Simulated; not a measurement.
# ZnAg: a tetragonal deformation path, part 2 of 2

The task, for ZnAg: look for other minima along a tetragonal path.

DFT PBEsol, scalar-relativistic, plane waves, PAW. The steps go on from the part before.

### 12 Point ρ = 0.650

Input file input.yaml:

```yaml
crystal:
  lattice:
    - [3.6433358648, 0.0, 0.0]
    - [0.0, 3.6433358648, 0.0]
    - [0.0, 0.0, 2.3681683121]
  atoms:
    - { symbol: Zn, position: [0.5, 0.5, 0.5] }
    - { symbol: Ag, position: [0.0, 0.0, 0.0] }
basis:
  ecutwfc: 420
kpoints:
  mp_grid: { grid: [16, 16, 16] }
hamiltonian:
  xc: pbesol
scf:
  occupations: { method: gaussian, width: 0.15 }
output:
  forces: true
  stress: true
  eigenvalues: true
```

Started as:

```bash
$ dft run input.yaml --threads 1 --pin off --max-ram 2560MiB --backend cpu --events-out ev --progress --plain --runs-dir out
```

The program printed (excerpt; [...] marks lines left out):

```text
[...]
SCF converged after 7 iterations
Free energy (F): -10802.423228 eV
[...]
E sigma→0 (E₀):  -10802.420139 eV
Entropy (-TS):   -0.006179 eV (-3.089 meV/atom)
Fermi energy:    14.810556 eV
[...]
--- Forces (eV/Å), atoms counted from 1 ---
  atom   1  Zn     0.00000000     0.00000000     0.00000000
  atom   2  Ag     0.00000000     0.00000000     0.00000000
[...]
--- Stress (GPa, compression-positive) ---
       -4.278059       0.000000       0.000000
        0.000000      -4.278059       0.000000
        0.000000       0.000000      47.832481
  P = ⅓ Tr σ = 13.0921 GPa (130.921 kbar)
--- Band table (eV; the first three rows and the last of 405) ---
  k-point 0: bands = ["-77.7406", "-41.1851", "-41.1851", "-40.9771", "5.2420", "6.3492", "6.9418", "7.1210", "7.3551", "7.9102", "7.9102", "9.5881", "10.2217", "11.4685", "11.4685", "16.4942", "16.4942", "20.0010", "22.9248", "28.0650"]
[...]
```

It took 12 s on 1 thread of Arm Neoverse V2, shared host; peak memory 0.47 GiB.

### 13 ρ = 1.500

Edit input.yaml of step 12 so:

```diff
@@ -2,5 +2,5 @@
   lattice:
-    - [3.6433358648, 0.0, 0.0]
-    - [0.0, 3.6433358648, 0.0]
-    - [0.0, 0.0, 2.3681683121]
+    - [2.7570199467, 0.0, 0.0]
+    - [0.0, 2.7570199467, 0.0]
+    - [0.0, 0.0, 4.1355299201]
   atoms:
```

Started as:

```bash
$ dft run input.yaml --threads 1 --pin off --max-ram 2560MiB --backend cpu --events-out ev --progress --plain --runs-dir out
```

The program printed (excerpt; [...] marks lines left out):

```text
Warning: RAYON_NUM_THREADS=1 ignored (pool sized by the plan → 1); use --threads N
[...]
[... 4 set-up lines as earlier in the session ...]
[...]
Crystal: 2 atoms, lattice volume = 31.435 Å³
Basis set: ecut = 420 eV, 649 PW (Γ), exchange–correlation on 40×40×60 points (8 copies of the dense FFT grid, shifted against one another)
Bands: 20, of which v1, the nominal top of the filled ones, is band 16 counted from 1 (15 counted from 0)
[... 2 set-up lines as earlier in the session ...]
k-points: 405 of 4096
[...]
SCF iter   1: F=—  HF=-10803.224046 eV  |F-HF|=—  |Δ(HF+E_count)|=         —  Δρ=7.36e-3  dr2=1.34e-2  ethr=1.77e-3  ⟨swp⟩=5.0  Hψ=33183  notcnv=0
[...]
SCF iter   7: F=-10803.220768 eV  HF=-10803.220768 eV  |F-HF|=4.53e-9  |Δ(HF+E_count)|=   5.35e-8  Δρ=7.38e-6  dr2=6.63e-9  ethr=3.23e-10  ⟨swp⟩=5.5  Hψ=34034  notcnv=0
[...]
SCF converged after 7 iterations
Free energy (F): -10803.220768 eV
[...]
E sigma→0 (E₀):  -10803.217808 eV
Entropy (-TS):   -0.005920 eV (-2.960 meV/atom)
Fermi energy:    14.869940 eV
[...]
--- Forces (eV/Å), atoms counted from 1 ---
  atom   1  Zn     0.00000000     0.00000000     0.00000000
  atom   2  Ag    -0.00000000     0.00000000     0.00000000
[...]
--- Stress (GPa, compression-positive) ---
       -1.106372       0.000000       0.000000
        0.000000      -1.106372       0.000000
        0.000000       0.000000      -5.610856
  P = ⅓ Tr σ = -2.6079 GPa (-26.079 kbar)
--- Band table (eV; the first three rows and the last of 405) ---
  k-point 0: bands = ["-77.6097", "-41.1110", "-41.0255", "-41.0255", "5.3340", "6.9066", "6.9230", "7.6434", "7.6434", "7.8792", "8.5188", "9.0952", "10.7545", "10.7545", "11.2238", "14.2324", "18.2845", "24.7741", "24.7741", "29.2594"]
[...]
```

Run time: 11 s. Hardware: 1 thread of Arm Neoverse V2, shared host; peak memory 0.47 GiB.

### 14 ρ = 0.960

Edit input.yaml of step 13 so:

```diff
@@ -2,5 +2,5 @@
   lattice:
-    - [2.7570199467, 0.0, 0.0]
-    - [0.0, 2.7570199467, 0.0]
-    - [0.0, 0.0, 4.1355299201]
+    - [3.1992382497, 0.0, 0.0]
+    - [0.0, 3.1992382497, 0.0]
+    - [0.0, 0.0, 3.0712687197]
   atoms:
@@ -20 +20,5 @@
   eigenvalues: true
+  write_density: true
+  write_potential: true
+  elf: true
+  volumetric_format: npy
```

Started as:

```bash
$ dft run input.yaml --threads 1 --pin off --max-ram 2560MiB --backend cpu --events-out ev --progress --plain --runs-dir out
```

The program printed (excerpt; [...] marks lines left out):

```text
[...]
SCF converged after 7 iterations
Free energy (F): -10803.271461 eV
[...]
E sigma→0 (E₀):  -10803.268379 eV
Entropy (-TS):   -0.006164 eV (-3.082 meV/atom)
Fermi energy:    14.846751 eV
[...]
--- Forces (eV/Å), atoms counted from 1 ---
  atom   1  Zn    -0.00000000    -0.00000000     0.00000000
  atom   2  Ag    -0.00000000    -0.00000000     0.00000000
[...]
--- Stress (GPa, compression-positive) ---
       -3.873260       0.000000       0.000000
        0.000000      -3.873260       0.000000
        0.000000       0.000000      -3.717067
  P = ⅓ Tr σ = -3.8212 GPa (-38.212 kbar)
--- Band table (eV; the first three rows and the last of 405) ---
  k-point 0: bands = ["-77.6844", "-41.1653", "-41.1653", "-41.1530", "5.3661", "6.9828", "6.9842", "7.5394", "7.6043", "7.6043", "9.3566", "9.4888", "10.5432", "10.5969", "10.5969", "19.7529", "19.7529", "20.9873", "24.8032", "25.5910"]
[...]
```

Wall time 17 s (1 thread of Arm Neoverse V2, shared host); peak memory 0.46 GiB.

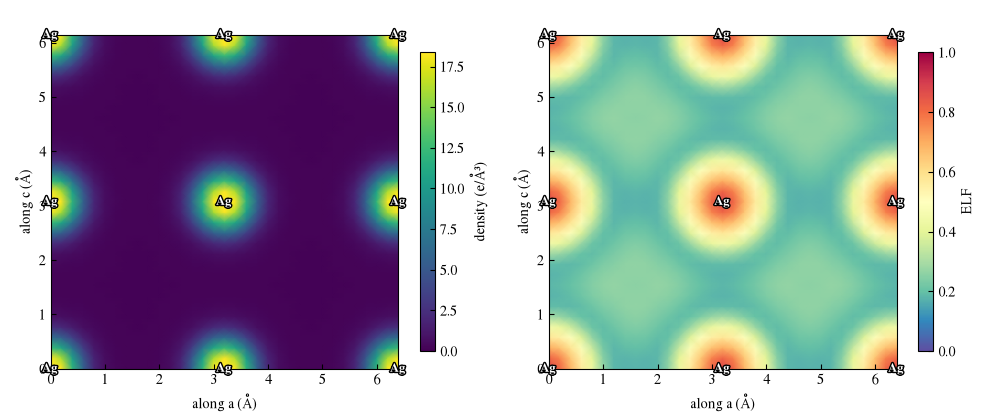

Density (left) and ELF (right) in a lattice plane of the grid's cell (edges 3.20 and 3.07 Å, at 0.000 of the third edge), which holds Ag. Only atoms in the plane are labelled; the density scale stops at 18.37 e/Å³. Both are smooth fields of the valence electrons: close to the nuclei they are not physical.

### 15 ρ = 1.050

Input file input.yaml:

```yaml
crystal:
  lattice:
    - [3.1050878713, 0.0, 0.0]
    - [0.0, 3.1050878713, 0.0]
    - [0.0, 0.0, 3.2603422649]
  atoms:
    - { symbol: Zn, position: [0.5, 0.5, 0.5] }
    - { symbol: Ag, position: [0.0, 0.0, 0.0] }
basis:
  ecutwfc: 420
kpoints:
  mp_grid: { grid: [16, 16, 16] }
hamiltonian:
  xc: pbesol
scf:
  occupations: { method: gaussian, width: 0.15 }
output:
  forces: true
  stress: true
  eigenvalues: true
```

Started as:

```bash
$ dft run input.yaml --threads 1 --pin off --max-ram 2560MiB --backend cpu --events-out ev --progress --plain --runs-dir out
```

The program printed (excerpt; [...] marks lines left out):

```text
[...]
SCF converged after 7 iterations
Free energy (F): -10803.271015 eV
[...]
E sigma→0 (E₀):  -10803.268048 eV
Entropy (-TS):   -0.005934 eV (-2.967 meV/atom)
Fermi energy:    14.865961 eV
[...]
--- Forces (eV/Å), atoms counted from 1 ---
  atom   1  Zn     0.00000000    -0.00000000     0.00000000
  atom   2  Ag    -0.00000000    -0.00000000     0.00000000
[...]
--- Stress (GPa, compression-positive) ---
       -3.695437       0.000000       0.000000
        0.000000      -3.695437       0.000000
        0.000000       0.000000      -4.101461
  P = ⅓ Tr σ = -3.8308 GPa (-38.308 kbar)
--- Band table (eV; the first three rows and the last of 405) ---
  k-point 0: bands = ["-77.6844", "-41.1716", "-41.1558", "-41.1558", "5.3660", "6.9795", "6.9875", "7.5603", "7.5603", "7.6303", "9.3513", "9.4877", "10.5605", "10.5605", "10.6199", "19.2178", "20.6449", "20.6449", "24.5151", "26.1533"]
[...]
```

Wall time 13 s (1 thread of Arm Neoverse V2, shared host); peak memory 0.47 GiB.

### 16 All points together

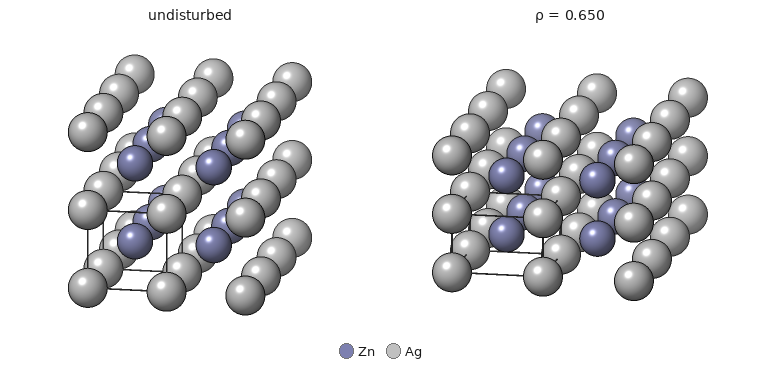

The undisturbed cell and the costliest point of the scan, at one scale, with neighbouring cells.

Collected from the runs (energy zero: the undisturbed cell):

| ρ | ΔE (meV/atom) | pressure (GPa) | space group |
| --- | --- | --- | --- |
| 0.650 | 424.2 | 13.1 | P4/mmm |
| 0.707 | 205.9 | 4.8 | P4/mmm |
| 0.780 | 72.5 | -0.9 | P4/mmm |
| 0.850 | 19.2 | -3.0 | P4/mmm |
| 0.920 | 2.5 | -3.6 | P4/mmm |
| 0.960 | 0.1 | -3.8 | P4/mmm |
| 1.000 | 0.0 | -3.9 | Pm-3m |
| 1.050 | 0.3 | -3.8 | P4/mmm |
| 1.100 | 1.0 | -3.8 | P4/mmm |
| 1.200 | 1.6 | -3.6 | P4/mmm |
| 1.300 | 5.5 | -3.4 | P4/mmm |
| 1.414 | 12.9 | -3.1 | P4/mmm |
| 1.500 | 25.4 | -2.6 | P4/mmm |

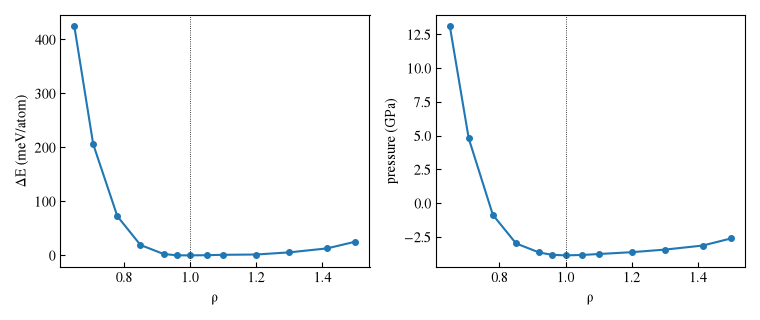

ΔE and pressure along the scan.

### 17 Summary of results

What follows sums up all 2 parts.

| quantity | value |
| --- | --- |
| highest point | 424.2 meV/atom at ρ = 0.650 |

In words: No sampled point lies below the undisturbed cell. No further minimum shows among the sampled points.
